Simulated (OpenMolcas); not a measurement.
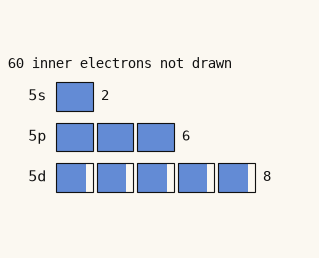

The outer shells of the leading configuration of the lowest level: a box for each of the 2l + 1 orbitals, shaded by the share of the shell that is filled, with the electron count at the right.

# Multiconfigurational calculation: Au³⁺ (part 1 of 2)

- system: Au³⁺.
- method: state-averaged SS-RASPT2, IPEA shift 0.25, imaginary shift 0.1 hartree, closed shells 5s 5p correlated, active space 8 electrons in the shells 5d 6s 6p; RAS3 6p with at most 2 electrons, basis ANO-RCC-VDZP, DKH2 scalar Hamiltonian, spin-orbit coupling by RASSI with atomic mean-field integrals (OpenMolcas)

The input:
```
&GATEWAY
Coord
1

Au 0.0 0.0 0.0
Basis=ANO-RCC-VDZP
Group=XYZ
NoMove
AngMom=0.0 0.0 0.0
AMFI
&SEWARD
&RASSCF
FileOrb=start.orb
Symmetry=1
Spin=5
nActEl=8 0 0
Inactive=15 19
Ras2=6 0
CIRoot=15 15 1
SDav=15
CIMx=300
Iter=120 100
PrWF=0.3
OrbListing=Nothing
MaxOrb=0
Atom
>>> COPY $Project.JobIph JOBPRE
&RASSCF
FileOrb=start.orb
Symmetry=1
Spin=3
nActEl=8 0 2
Inactive=15 19
Ras2=6 0
Ras3=0 3
CIRoot=71 71 1
SDav=2436
CIMx=300
Iter=120 100
PrWF=0.3
OrbListing=Nothing
MaxOrb=0
Thrs=2.0e-7 1.0e-1 5.0e-4
Atom
>>> COPY $Project.JobIph JOB001
&RASSCF
FileOrb=start.orb
Symmetry=1
Spin=5
nActEl=8 0 2
Inactive=15 19
Ras2=6 0
Ras3=0 3
CIRoot=27 27 1
SDav=900
CIMx=300
Iter=120 100
PrWF=0.3
OrbListing=Nothing
MaxOrb=0
Thrs=2.0e-7 1.0e-1 5.0e-4
Atom
CIOnly
>>> COPY $Project.JobIph JOB002
&RASSCF
FileOrb=start.orb
Symmetry=1
Spin=1
nActEl=8 0 2
Inactive=15 19
Ras2=6 0
Ras3=0 3
CIRoot=102 102 1
SDav=1722
CIMx=300
Iter=120 100
PrWF=0.3
OrbListing=Nothing
MaxOrb=0
Thrs=2.0e-7 1.0e-1 5.0e-4
Atom
CIOnly
>>> COPY $Project.JobIph JOB003
&RASSCF
FileOrb=start.orb
Symmetry=2
Spin=3
nActEl=8 0 2
Inactive=15 19
Ras2=6 0
Ras3=0 3
CIRoot=87 87 1
SDav=882
CIMx=300
Iter=120 100
PrWF=0.3
OrbListing=Nothing
MaxOrb=0
Thrs=2.0e-7 1.0e-1 5.0e-4
Atom
>>> COPY $Project.JobIph JOB004
&RASSCF
FileOrb=start.orb
Symmetry=2
Spin=5
nActEl=8 0 2
Inactive=15 19
Ras2=6 0
Ras3=0 3
CIRoot=102 102 1
SDav=270
CIMx=300
Iter=120 100
PrWF=0.3
OrbListing=Nothing
MaxOrb=0
Thrs=2.0e-7 1.0e-1 5.0e-4
Atom
CIOnly
>>> COPY $Project.JobIph JOB005
&RASSCF
FileOrb=start.orb
Symmetry=2
Spin=1
nActEl=8 0 2
Inactive=15 19
Ras2=6 0
Ras3=0 3
CIRoot=102 102 1
SDav=630
CIMx=300
Iter=120 100
PrWF=0.3
OrbListing=Nothing
MaxOrb=0
Thrs=2.0e-7 1.0e-1 5.0e-4
Atom
CIOnly
>>> COPY $Project.JobIph JOB006
&RASSI
NrOfJobIphs=6 60 15 55 50 30 9
1 2 3 4 5 6 7 8 9 10 11 12 13 14 15 16 17 18 19 20 21 22 23 24 25 26 27
28 29 30 31 32 33 34 35 36 37 38 39 40 41 42 43 44 45 46 47 48 49 50 51
52 53 54 55 56 57 58 59 60
1 2 3 4 5 6 7 8 9 10 11 12 13 14 15
1 2 3 4 5 6 7 8 9 10 11 12 13 14 15 16 17 18 19 20 21 22 23 24 25 26 27
28 29 30 31 32 33 34 35 36 37 38 39 40 41 42 43 44 45 46 47 48 49 50 51
52 53 54 55
1 2 3 4 5 6 7 8 9 10 11 12 13 14 15 16 17 18 19 20 21 22 23 24 25 26 27
28 29 30 31 32 33 34 35 36 37 38 39 40 41 42 43 44 45 46 47 48 49 50
1 2 3 4 5 6 7 8 9 10 11 12 13 14 15 16 17 18 19 20 21 22 23 24 25 26 27
28 29 30
1 2 3 4 5 6 7 8 9
IphNames
JOB001
JOB002
JOB003
JOB004
JOB005
JOB006
EJob
SpinOrbit
DIPRint=1.0
SOCoupling=1000.0
Subsets=2
Property=9
'ANGMOM' 1 'ANGMOM' 2 'ANGMOM' 3 'MLTPL  1' 1 'MLTPL  1' 2 'MLTPL  1' 3
'AMFI' 1 'AMFI' 2 'AMFI' 3
SOProperty=3
'ANGMOM' 1 'ANGMOM' 2 'ANGMOM' 3
>>> COPY JOB001 $Project.JobIph
&CASPT2
Multistate=60 1 2 3 4 5 6 7 8 9 10 11 12 13 14 15 16 17 18 19 20 21 22
23 24 25 26 27 28 29 30 31 32 33 34 35 36 37 38 39 40 41 42 43 44 45 46
47 48 49 50 51 52 53 54 55 56 57 58 59 60
Frozen=14 16
IPEA=0.25
Imaginary=0.1
MaxIter=60
WThr=0.0 0.3 0.05
PrWF=0.5
NoMix
>>> COPY JOB002 $Project.JobIph
&CASPT2
Multistate=15 1 2 3 4 5 6 7 8 9 10 11 12 13 14 15
Frozen=14 16
IPEA=0.25
Imaginary=0.1
MaxIter=60
WThr=0.0 0.3 0.05
PrWF=0.5
NoMix
>>> COPY JOB003 $Project.JobIph
&CASPT2
Multistate=55 1 2 3 4 5 6 7 8 9 10 11 12 13 14 15 16 17 18 19 20 21 22
23 24 25 26 27 28 29 30 31 32 33 34 35 36 37 38 39 40 41 42 43 44 45 46
47 48 49 50 51 52 53 54 55
Frozen=14 16
IPEA=0.25
Imaginary=0.1
MaxIter=60
WThr=0.0 0.3 0.05
PrWF=0.5
NoMix
>>> COPY JOB004 $Project.JobIph
&CASPT2
Multistate=50 1 2 3 4 5 6 7 8 9 10 11 12 13 14 15 16 17 18 19 20 21 22
23 24 25 26 27 28 29 30 31 32 33 34 35 36 37 38 39 40 41 42 43 44 45 46
47 48 49 50
Frozen=14 16
IPEA=0.25
Imaginary=0.1
MaxIter=60
WThr=0.0 0.3 0.05
PrWF=0.5
NoMix
>>> COPY JOB005 $Project.JobIph
&CASPT2
Multistate=30 1 2 3 4 5 6 7 8 9 10 11 12 13 14 15 16 17 18 19 20 21 22
23 24 25 26 27 28 29 30
Frozen=14 16
IPEA=0.25
Imaginary=0.1
MaxIter=60
WThr=0.0 0.3 0.05
PrWF=0.5
NoMix
>>> COPY JOB006 $Project.JobIph
&CASPT2
Multistate=9 1 2 3 4 5 6 7 8 9
Frozen=14 16
IPEA=0.25
Imaginary=0.1
MaxIter=60
WThr=0.0 0.3 0.05
PrWF=0.5
NoMix
```

The file start.orb holds starting orbitals from an earlier step. A driver script formed the levels outside the program, from RASSI's spin-orbit matrix and the CASPT2 energies (for multi-state variants, the effective Hamiltonian), averaged over the components of each term or state. The log and the time are those of the CASPT2 step.

Launched with:
```bash
OMP_NUM_THREADS=1 MOLCAS_MEM=1689 MOLCAS_PROJECT=a pymolcas a.inp > a.log  # once for each step of the input, in one work folder
```

Log (extracts):
```
--- CASPT2 ---
Orbital specifications:
      -----------------------

      Symmetry species                           1   2
                                                ag  au
      Frozen orbitals                           14  16
      Inactive orbitals                          1   3
      Active orbitals                            6   3
      Secondary orbitals                         6  10
      Deleted orbitals                           0   0
      Number of basis functions                 27  32
Type of calculation                        MS-CASPT2
      Fock operator                              state-specific
      IPEA shift                                 0.25
      Real shift                                 0.00
      Imaginary shift                            0.10
      The input orbitals will be transformed to quasi-canonical
Reference energy:      -18991.4757493356
      E2 (Non-variational):      -0.2521462641
      Shift correction:          -0.0001704896
      E2 (Variational):          -0.2523167537
      Total energy:          -18991.7280660893
      Residual norm:              0.0000006840
      Reference weight:           0.94486
      Contributions to the CASPT2 correlation energy
      Active & Virtual Only:         -0.1391940246
      One Inactive Excited:          -0.0892602702
      Two Inactive Excited:          -0.0236919694
Reference energy:      -18991.4757493356
      E2 (Non-variational):      -0.2522594223
      Shift correction:          -0.0001709552
      E2 (Variational):          -0.2524303775
      Total energy:          -18991.7281797131
      Residual norm:              0.0000006898
      Reference weight:           0.94480
      Contributions to the CASPT2 correlation energy
      Active & Virtual Only:         -0.1393111399
      One Inactive Excited:          -0.0892490165
      Two Inactive Excited:          -0.0236992659
::    CASPT2 Root  1     Total energy: -18991.72806609
::    CASPT2 Root  2     Total energy: -18991.72817971
::    CASPT2 Root  3     Total energy: -18991.72883867
::    CASPT2 Root  4     Total energy: -18991.72727183
::    CASPT2 Root  5     Total energy: -18991.72753194
::    CASPT2 Root  6     Total energy: -18991.72817788
::    CASPT2 Root  7     Total energy: -18991.72779812
::    CASPT2 Root  8     Total energy: -18991.67646128
::    CASPT2 Root  9     Total energy: -18991.67646132
::    CASPT2 Root 10     Total energy: -18991.67646386
::    CASPT2 Root 11     Total energy: -18991.43129300
::    CASPT2 Root 12     Total energy: -18991.43107999
::    CASPT2 Root 13     Total energy: -18991.43067157
::    CASPT2 Root 14     Total energy: -18991.43056004
::    CASPT2 Root 15     Total energy: -18991.43045652
::    CASPT2 Root 16     Total energy: -18991.43078843
::    CASPT2 Root 17     Total energy: -18991.43056780
::    CASPT2 Root 18     Total energy: -18991.40955702
::    CASPT2 Root 19     Total energy: -18991.40958344
::    CASPT2 Root 20     Total energy: -18991.40955185
::    CASPT2 Root 21     Total energy: -18991.40952077
::    CASPT2 Root 22     Total energy: -18991.40959804
::    CASPT2 Root 23     Total energy: -18991.40965387
::    CASPT2 Root 24     Total energy: -18991.40959086
::    CASPT2 Root 25     Total energy: -18991.40958340
::    CASPT2 Root 26     Total energy: -18991.40961326
::    CASPT2 Root 27     Total energy: -18991.38675111
::    CASPT2 Root 28     Total energy: -18991.38681542
::    CASPT2 Root 29     Total energy: -18991.38668552
::    CASPT2 Root 30     Total energy: -18991.38684055
--- CASPT2 ---
Orbital specifications:
      -----------------------

      Symmetry species                           1   2
                                                ag  au
      Frozen orbitals                           14  16
      Inactive orbitals                          1   3
      Active orbitals                            6   3
      Secondary orbitals                         6  10
      Deleted orbitals                           0   0
      Number of basis functions                 27  32
Type of calculation                        MS-CASPT2
      Fock operator                              state-specific
      IPEA shift                                 0.25
      Real shift                                 0.00
      Imaginary shift                            0.10
      The input orbitals will be transformed to quasi-canonical
Reference energy:      -18991.2454789325
      E2 (Non-variational):      -0.2449688529
      Shift correction:          -0.0001371194
      E2 (Variational):          -0.2451059723
      Total energy:          -18991.4905849048
      Residual norm:              0.0000002427
      Reference weight:           0.94799
      Contributions to the CASPT2 correlation energy
      Active & Virtual Only:         -0.1179863332
      One Inactive Excited:          -0.0984296065
      Two Inactive Excited:          -0.0285529132
Reference energy:      -18991.2454789324
      E2 (Non-variational):      -0.2441761016
      Shift correction:          -0.0001352559
      E2 (Variational):          -0.2443113575
      Total energy:          -18991.4897902899
      Residual norm:              0.0000002291
      Reference weight:           0.94836
      Contributions to the CASPT2 correlation energy
      Active & Virtual Only:         -0.1174165711
      One Inactive Excited:          -0.0982621611
      Two Inactive Excited:          -0.0284973694
::    CASPT2 Root  1     Total energy: -18991.49058490
::    CASPT2 Root  2     Total energy: -18991.48979029
::    CASPT2 Root  3     Total energy: -18991.49121343
::    CASPT2 Root  4     Total energy: -18991.49017983
::    CASPT2 Root  5     Total energy: -18991.49077494
::    CASPT2 Root  6     Total energy: -18991.49044933
::    CASPT2 Root  7     Total energy: -18991.49007694
::    CASPT2 Root  8     Total energy: -18991.43246483
::    CASPT2 Root  9     Total energy: -18991.43245371
::    CASPT2 Root 10     Total energy: -18991.43245373
::    CASPT2 Root 11     Total energy: -18991.12892429
::    CASPT2 Root 12     Total energy: -18991.12891450
::    CASPT2 Root 13     Total energy: -18991.12892040
::    CASPT2 Root 14     Total energy: -18991.12893103
::    CASPT2 Root 15     Total energy: -18991.12893149
::    MS-CASPT2 Root  1     Total energy: -18991.49242898
::    MS-CASPT2 Root  2     Total energy: -18991.49099524
::    MS-CASPT2 Root  3     Total energy: -18991.49088142
::    MS-CASPT2 Root  4     Total energy: -18991.49050963
::    MS-CASPT2 Root  5     Total energy: -18991.48996274
::    MS-CASPT2 Root  6     Total energy: -18991.48941075
::    MS-CASPT2 Root  7     Total energy: -18991.48899721
::    MS-CASPT2 Root  8     Total energy: -18991.43244057
::    MS-CASPT2 Root  9     Total energy: -18991.43241776
::    MS-CASPT2 Root 10     Total energy: -18991.43239769
::    MS-CASPT2 Root 11     Total energy: -18991.12893165
::    MS-CASPT2 Root 12     Total energy: -18991.12893093
::    MS-CASPT2 Root 13     Total energy: -18991.12892424
::    MS-CASPT2 Root 14     Total energy: -18991.12892039
::    MS-CASPT2 Root 15     Total energy: -18991.12891443
--- CASPT2 ---
Orbital specifications:
      -----------------------

      Symmetry species                           1   2
                                                ag  au
      Frozen orbitals                           14  16
      Inactive orbitals                          1   3
      Active orbitals                            6   3
      Secondary orbitals                         6  10
      Deleted orbitals                           0   0
      Number of basis functions                 27  32
Type of calculation                        MS-CASPT2
      Fock operator                              state-specific
      IPEA shift                                 0.25
      Real shift                                 0.00
      Imaginary shift                            0.10
      The input orbitals will be transformed to quasi-canonical
Reference energy:      -18991.4222759331
      E2 (Non-variational):      -0.2616950797
      Shift correction:          -0.0001852008
      E2 (Variational):          -0.2618802805
      Total energy:          -18991.6841562137
      Residual norm:              0.0000007949
      Reference weight:           0.94189
      Contributions to the CASPT2 correlation energy
      Active & Virtual Only:         -0.1445250550
      One Inactive Excited:          -0.0888704093
      Two Inactive Excited:          -0.0282996154
Reference energy:      -18991.4222759331
      E2 (Non-variational):      -0.2616253324
      Shift correction:          -0.0001850165
      E2 (Variational):          -0.2618103488
      Total energy:          -18991.6840862819
      Residual norm:              0.0000007945
      Reference weight:           0.94193
      Contributions to the CASPT2 correlation energy
      Active & Virtual Only:         -0.1445246431
      One Inactive Excited:          -0.0888104294
      Two Inactive Excited:          -0.0282902599
::    CASPT2 Root  1     Total energy: -18991.68415621
::    CASPT2 Root  2     Total energy: -18991.68408628
::    CASPT2 Root  3     Total energy: -18991.68417444
::    CASPT2 Root  4     Total energy: -18991.68419192
::    CASPT2 Root  5     Total energy: -18991.68406098
::    CASPT2 Root  6     Total energy: -18991.65092550
::    CASPT2 Root  7     Total energy: -18991.65077766
::    CASPT2 Root  8     Total energy: -18991.65135761
::    CASPT2 Root  9     Total energy: -18991.65059341
::    CASPT2 Root 10     Total energy: -18991.65018856
::    CASPT2 Root 11     Total energy: -18991.65144389
::    CASPT2 Root 12     Total energy: -18991.65087900
::    CASPT2 Root 13     Total energy: -18991.64971033
::    CASPT2 Root 14     Total energy: -18991.64948774
::    CASPT2 Root 15     Total energy: -18991.54102826
::    CASPT2 Root 16     Total energy: -18991.37699000
::    CASPT2 Root 17     Total energy: -18991.37707057
::    CASPT2 Root 18     Total energy: -18991.37727779
::    CASPT2 Root 19     Total energy: -18991.37710908
::    CASPT2 Root 20     Total energy: -18991.37703544
::    CASPT2 Root 21     Total energy: -18991.37704184
::    CASPT2 Root 22     Total energy: -18991.37704396
::    CASPT2 Root 23     Total energy: -18991.37700953
::    CASPT2 Root 24     Total energy: -18991.37719170
::    CASPT2 Root 25     Total energy: -18991.36470064
::    CASPT2 Root 26     Total energy: -18991.36469433
::    CASPT2 Root 27     Total energy: -18991.36469801
::    CASPT2 Root 28     Total energy: -18991.35617272
::    CASPT2 Root 29     Total energy: -18991.35590580
::    CASPT2 Root 30     Total energy: -18991.35623126
--- CASPT2 ---
Orbital specifications:
      -----------------------

      Symmetry species                           1   2
                                                ag  au
      Frozen orbitals                           14  16
      Inactive orbitals                          1   3
      Active orbitals                            6   3
      Secondary orbitals                         6  10
      Deleted orbitals                           0   0
      Number of basis functions                 27  32
Type of calculation                        MS-CASPT2
      Fock operator                              state-specific
      IPEA shift                                 0.25
      Real shift                                 0.00
      Imaginary shift                            0.10
      The input orbitals will be transformed to quasi-canonical
Reference energy:      -18990.8685546091
      E2 (Non-variational):      -0.2395593609
      Shift correction:          -0.0001529045
      E2 (Variational):          -0.2397122654
      Total energy:          -18991.1082668745
      Residual norm:              0.0000008839
      Reference weight:           0.94725
      Contributions to the CASPT2 correlation energy
      Active & Virtual Only:         -0.1180783339
      One Inactive Excited:          -0.0933667411
      Two Inactive Excited:          -0.0281142859
Reference energy:      -18990.8685546089
      E2 (Non-variational):      -0.2399533702
      Shift correction:          -0.0001537747
      E2 (Variational):          -0.2401071448
      Total energy:          -18991.1086617538
      Residual norm:              0.0000008605
      Reference weight:           0.94707
      Contributions to the CASPT2 correlation energy
      Active & Virtual Only:         -0.1182567713
      One Inactive Excited:          -0.0935391480
      Two Inactive Excited:          -0.0281574509
::    CASPT2 Root  1     Total energy: -18991.10826687
::    CASPT2 Root  2     Total energy: -18991.10866175
::    CASPT2 Root  3     Total energy: -18991.10865588
::    CASPT2 Root  4     Total energy: -18991.10847651
::    CASPT2 Root  5     Total energy: -18991.10854088
::    CASPT2 Root  6     Total energy: -18991.10887829
::    CASPT2 Root  7     Total energy: -18991.10887849
::    CASPT2 Root  8     Total energy: -18991.10902832
::    CASPT2 Root  9     Total energy: -18991.10902801
::    CASPT2 Root 10     Total energy: -18991.10787970
::    CASPT2 Root 11     Total energy: -18991.10788028
::    CASPT2 Root 12     Total energy: -18991.10769430
::    CASPT2 Root 13     Total energy: -18991.10762327
::    CASPT2 Root 14     Total energy: -18991.10790997
::    CASPT2 Root 15     Total energy: -18991.10790966
::    CASPT2 Root 16     Total energy: -18991.10792669
::    CASPT2 Root 17     Total energy: -18991.09440465
::    CASPT2 Root 18     Total energy: -18991.09467326
::    CASPT2 Root 19     Total energy: -18991.09467319
::    CASPT2 Root 20     Total energy: -18991.09467306
::    CASPT2 Root 21     Total energy: -18991.09467295
::    CASPT2 Root 22     Total energy: -18991.05957576
::    CASPT2 Root 23     Total energy: -18991.05984654
::    CASPT2 Root 24     Total energy: -18991.05984789
::    CASPT2 Root 25     Total energy: -18991.05937163
::    CASPT2 Root 26     Total energy: -18991.05938562
::    CASPT2 Root 27     Total energy: -18991.05932985
::    CASPT2 Root 28     Total energy: -18991.05935904
::    CASPT2 Root 29     Total energy: -18991.05953666
::    CASPT2 Root 30     Total energy: -18991.05953155
```

(Continued in part 2.) Outcome of the run: converged; degenerate states are split by up to 429 cm⁻¹.

Time and hardware: the OpenMolcas run behind this took 6.2 min on one thread (processor not recorded).
